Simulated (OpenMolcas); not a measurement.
# Single-point calculation of OF$_{2}$ (charge +1) (part 1 of 3)

- system: OF$_{2}$ (oxygen difluoride), charge +1, multiplicity 2
- method: SVWN5/cc-pVTZ, UKS (OpenMolcas 26.06)

The geometry is that of the parent species in another charge or spin state. The geometry comes from this level: PBE0-D4/def2-TZVP.

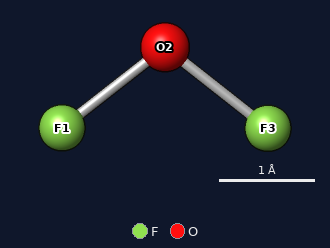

The structure as given in the input (ball-and-stick view, seen on its broad side; atoms are numbered from 1 in the order of the input). Bond lengths as drawn: F–O 1.38 Å.

## Input file
```
* F2O Kohn-Sham DFT
>>> EXPORT MOLCAS_PRINT=2

&GATEWAY
 BasLib=$CurrDir
 Coord=mol.xyz
 Basis=cc-pVTZ
 Group=NoSym

&SEWARD
 GridInput
 Grid=UltraFine
 End of Grid

&SCF
 UHF
 Charge=1
 Spin=2
 KSDFT=SVWN5
 Thresholds=1e-10 1e-07 1e-07 1e-05
 PrOrbitals=1 2
```

## File mol.xyz
```
3

F      0.953290    -0.339960     0.488270
O      0.000520     0.563910     0.062040
F     -0.953810    -0.223960    -0.550310
```

Run on 1 thread of Arm Neoverse V1, 24 GiB of memory available, shared host.

Command:
```bash
export MOLCAS_MEM=1860
pymolcas job.inp > job.log
```

## What the program printed
```
--- Start Module: gateway ---

                                              &GATEWAY

                       available to each process: 1.9 GB of memory, 1 thread

 Basis Set     1 Label: F.CC-PVTZ
 Basis set is read from library:.
 basistype.tbl is not found

 Basis Set     2 Label: O.CC-PVTZ
 Basis set is read from library:.
 basistype.tbl is not found

 Basis Set     3 Label: F.CC-PVTZ
 Basis set is read from library:.
 basistype.tbl is not found

++    Symmetry information:
      ---------------------

                    Character Table for C1

                             E
                    a        1  x, y, xy, Rz, z, xz, Ry, yz, Rx, I
--

++    Basis set information:
      ----------------------

      Basis set label: F.CC-PVTZ.........

      Electronic valence basis set:
      ------------------
      Associated Effective Charge   9.000000 au
      Associated Actual Charge      9.000000 au
      Nuclear Model: Point charge

      Shell  nPrim  nBasis  Cartesian Spherical Contaminant
         s      10       4        X
         p       5       3        X
         d       2       2                 X
         f       1       1                 X

      Basis set label: O.CC-PVTZ.........

      Electronic valence basis set:
      ------------------
      Associated Effective Charge   8.000000 au
      Associated Actual Charge      8.000000 au
      Nuclear Model: Point charge

      Shell  nPrim  nBasis  Cartesian Spherical Contaminant
         s      10       4        X
         p       5       3        X
         d       2       2                 X
         f       1       1                 X

      Basis set label: F.CC-PVTZ.........

      Electronic valence basis set:
      ------------------
      Associated Effective Charge   9.000000 au
      Associated Actual Charge      9.000000 au
      Nuclear Model: Point charge

      Shell  nPrim  nBasis  Cartesian Spherical Contaminant
         s      10       4        X
         p       5       3        X
         d       2       2                 X
         f       1       1                 X
--

++    Molecular structure info:
      -------------------------

                    ************************************************
                    **** Cartesian Coordinates / bohr, angstrom ****
                    ************************************************

     Center  Label                x              y              z                     x              y              z
        1      F1               1.801457      -0.642431       0.922697              0.953290      -0.339960       0.488270
        2      O2               0.000983       1.065635       0.117239              0.000520       0.563910       0.062040
        3      F3              -1.802440      -0.423223      -1.039935             -0.953810      -0.223960      -0.550310

                    ***************************************
                    *    InterNuclear Distances / bohr    *
                    ***************************************

               1 F1            2 O2            3 F3
    1 F1       0.000000
    2 O2       2.609207        0.000000
    3 F3       4.109507        2.609230        0.000000

                    *******************************************
                    *    InterNuclear Distances / angstrom    *
                    *******************************************

               1 F1            2 O2            3 F3
    1 F1       0.000000
    2 O2       1.380733        0.000000
    3 F3       2.174657        1.380745        0.000000

                    **************************************
                    *    Valence Bond Angles / degree    *
                    **************************************
                          Atom centers                 Phi
                      1 F1       2 O2       3 F3       103.90
--

            Nuclear Potential Energy             74.89932631 au

--- Stop Module: gateway /rc=_RC_ALL_IS_WELL_ ---

--- Start Module: seward ---

                                              &SEWARD

                       available to each process: 1.9 GB of memory, 1 thread

               SEWARD will generate:
                  Multipole Moment integrals up to order  2
                  Kinetic Energy integrals
                  Nuclear Attraction integrals (point charge)
                  One-Electron Hamiltonian integrals
                  Velocity integrals
                  Orbital angular momentum around ( -0.0001  -0.0593  -0.0065 )
                  Velocity quadrupole around ( -0.0001  -0.0593  -0.0065 )
                  Two-Electron Repulsion integrals

                   Integrals are discarded if absolute value <: 1.00E-14
                   Integral cutoff threshold is set to       <: 1.00E-16

            Nuclear Potential Energy             74.89932631 au

      Basis set specifications :
      Symmetry species         a
      Basis functions           90

--- Stop Module: seward /rc=_RC_ALL_IS_WELL_ ---
--- Module seward spent 2 seconds ---

--- Start Module: scf ---

                                                &SCF

                       available to each process: 1.9 GB of memory, 1 thread

++    Input section:
      --------------

      Header of the integral files:

      Cartesian coordinates in angstrom:
      -----------------------------------------------------
      No.  Label        X            Y            Z
      -----------------------------------------------------
       1   F1         0.95329000  -0.33996000   0.48827000
       2   O2         0.00052000   0.56391000   0.06204000
       3   F3        -0.95381000  -0.22396000  -0.55031000
      -----------------------------------------------------
      Nuclear repulsion energy =   74.89932631
--

++    Orbital specifications:
      -----------------------

      Symmetry species               1
                                     a
      Frozen orbitals                0
      Start temperature = 0.500
      End temperature   = 0.010
      Temperature Factor= 0.460
      Deleted orbitals               0
      Total number of orbitals      90
      Number of basis functions     90
--

      Molecular charge                           1.000

      Numerical integration parameters
      --------------------------------
      Radial quadrature type:                         MHL
      Size of radial grid:                            99
      Lebedev angular grid:                           41
      Angular grid pruned with the crowding factor:  1.00E+10
                                 and fading factor:  1.00E+01
      Screening threshold for integral computation:   1.00E-11
      Radial quadrature accuracy:                     1.00E-25
      Maximum batch size:                             128
      AO values are stored on disk
      The same grid will be used for all iterations.

      DFT functional specifications
      -----------------------------
      Using Libxc version: 6.2.2
      Please cite the following reference:
      S. Lehtola, C. Steigemann, M. J.T. Oliveira, and M. A.L. Marques.,  SoftwareX 7, 1–5 (2018) doi:10.1016/j.softx.2017.11.002

      * Slater exchange
        - P. A. M. Dirac.,  Math. Proc. Cambridge Philos. Soc. 26, 376 (1930) doi:10.1017/S0305004100016108
        - F. Bloch.,  Z. Phys. 57, 545 (1929) doi:10.1007/BF01340281
      * Vosko, Wilk & Nusair (VWN5)

++    Optimization specifications:
      ----------------------------

      SCF Algorithm: Conventional USCF
      D(i)-D(i-1) density differences are used
      Number of density matrices in core                 5
      Maximum number of NDDO SCF iterations            400
      Maximum number of HF SCF iterations              400
      Threshold for SCF energy change             1.00E-10
      Threshold for density matrix                1.00E-07
      Threshold for Fock matrix                   1.00E-07
      Threshold for linear dependence             1.00E-09
      Threshold at which DIIS is turned on        1.50E-01
      Maximum depth in the DIIS procedure                5
      Maximum depth in the BFGS Hessian update          30
      Threshold at which QNR/C2DIIS is turned on  7.50E-02
      Threshold for Norm(delta) (QNR/C2DIIS)      1.00E-05
      All orbitals punched on: UHFORB
--

      Input vectors read from INPORB
      Orbital file label: *Guess orbitals

++ Convergence information
                               UHF SVWN5      iterations: Energy and convergence statistics

Iter     Tot. SVWN5      One-elec.       Two-elec.     Energy      Max Dij or  Max Fij      DNorm      TNorm      AccCon     Time
         Energy          Energy          Energy        Change      Delta Norm                                                in Sec.
   1  -271.155497574  -543.816109400   197.761285515   0.00E+00    1.77E-01*   1.86E+00*    7.37E+00   1.48E+02   None         1.
   2  -270.983435177  -546.474714873   200.591953385   1.72E-01*   1.02E-01*   9.62E-02*    3.40E+00   1.49E+02   EDIIS        1.
   3  -272.157139182  -547.412602512   200.356137019  -1.17E+00*   5.07E-02*   2.09E-02*    2.84E+00   1.49E+02   EDIIS        1.
   4  -272.362122172  -545.868952187   198.607503704  -2.05E-01*   6.51E-01*   1.59E-01*    1.53E+00   1.48E+02   EDIIS        1.
   5  -271.289655543  -547.126711546   200.937729692   1.07E+00*   3.25E-01*   8.69E-02*    3.24E+00   1.49E+02   EDIIS        1.
   6  -272.434206627  -546.832842619   199.499309681  -1.14E+00*   4.15E-01*   8.11E-02*    1.67E+00   1.49E+02   EDIIS        1.
   7  -272.336277308  -547.188950054   199.953346435   9.79E-02*   7.44E-02*   4.51E-02*    1.25E+00   1.49E+02   EDIIS        1.
   8  -272.526665289  -546.310793020   198.884801420  -1.90E-01*   1.78E-01*   2.55E-02*    2.90E-01   1.49E+02   EDIIS        1.
   9  -272.508412491  -546.791891023   199.384152221   1.83E-02*   4.13E-02*   1.26E-02*    4.72E-01   1.49E+02   EDIIS        1.
  10  -272.529204442  -546.791842927   199.363312173  -2.08E-02*   2.44E-02*   6.21E-03*    1.59E-01   1.49E+02   EDIIS        1.
  11  -272.530143826  -546.636548490   199.207078353  -9.39E-04*   1.70E-02*   4.03E-03*    5.72E-02   1.49E+02   EDIIS        1.

       Fermi aufbau procedure completed!
      nOcc(alpha)=   13
      nOcc(beta) =   12

  12  -272.530242150  -546.563271215   199.133702754  -9.83E-05*   2.28E-02*   1.56E-03*    5.43E-02   1.49E+02   c2DIIS       1.
  13  -272.530334455  -546.653618936   199.223958170  -9.23E-05*   1.59E-01*   7.34E-03*    5.08E-02   1.49E+02   QNRc2DIIS    1.
  14  -272.524943476  -546.619140372   199.194870585   5.39E-03*   1.34E-01*   4.04E-02*    2.70E-01   1.49E+02   QNRc2DIIS    1.
  15  -272.530492520  -546.609951368   199.180132537  -5.55E-03*   3.88E-02*   2.95E-03*    2.28E-01   1.49E+02   QNRc2DIIS    1.
  16  -272.530065195  -546.628768960   199.199377454   4.27E-04*   3.12E-02*   1.21E-02*    6.35E-02   1.49E+02   QNRc2DIIS    1.
  17  -272.530516167  -546.642563655   199.212721177  -4.51E-04*   3.17E-03*   5.59E-04*    5.14E-02   1.49E+02   QNRc2DIIS    1.
  18  -272.530517451  -546.634698610   199.204854848  -1.28E-06*   1.66E-03*   4.05E-04*    5.71E-03   1.49E+02   QNRc2DIIS    1.
  19  -272.530518204  -546.625060254   199.195215738  -7.54E-07*   3.22E-04*   7.91E-05*    3.63E-03   1.49E+02   QNRc2DIIS    1.
  20  -272.530518257  -546.628059096   199.198214528  -5.20E-08*   3.23E-05*   2.76E-06*    8.88E-04   1.49E+02   QNRc2DIIS    1.
  21  -272.530518257  -546.627995253   199.198150685  -1.51E-10*   1.21E-05*   6.43E-07*    6.50E-05   1.49E+02   QNRc2DIIS    1.
  22  -272.530518257  -546.628001930   199.198157362  -1.03E-11    3.42E-06    6.13E-07*    2.34E-05   1.49E+02   QNRc2DIIS    1.
  23  -272.530518257  -546.627998504   199.198153937  -2.73E-12    1.29E-06    1.63E-07*    7.07E-06   1.49E+02   QNRc2DIIS    1.
  24  -272.530518257  -546.627999093   199.198154525   4.55E-13*   2.22E-07    3.47E-08     2.52E-06   1.49E+02   QNRc2DIIS    1.
  25  -272.530518257  -546.627999128   199.198154561  -1.71E-13    6.05E-08    8.01E-09     4.58E-07   1.49E+02   QNRc2DIIS    1.

       Convergence after  25 Iterations
--

 *****************************************************************************************************************************
 *                                             SCF/KS-DFT Program, Final results                                             *
 *                                                       Final Results                                                       *
 *****************************************************************************************************************************

::    Total KS-DFT energy                            -272.5305182567
      One-electron energy                            -546.6279991285
      Two-electron energy                             199.1981545606
      Nuclear repulsion energy                         74.8993263112
      Kinetic energy (interpolated)                   271.0460978585
      Virial theorem                                    1.0054766345
      Total spin, S(S+1)                                0.7514431846
      Total spin, S                                     0.5007213321
      Max non-diagonal density matrix element           0.0000000212
      Max non-diagonal Fock matrix element              0.0000000030

      All orbitals with orbital energies smaller than  E(LUMO)+0.5 are printed

++    Molecular orbitals:
      -------------------

      Title: UKS-DFT orbitals (alpha)

      Molecular orbitals for symmetry species 1: a
```
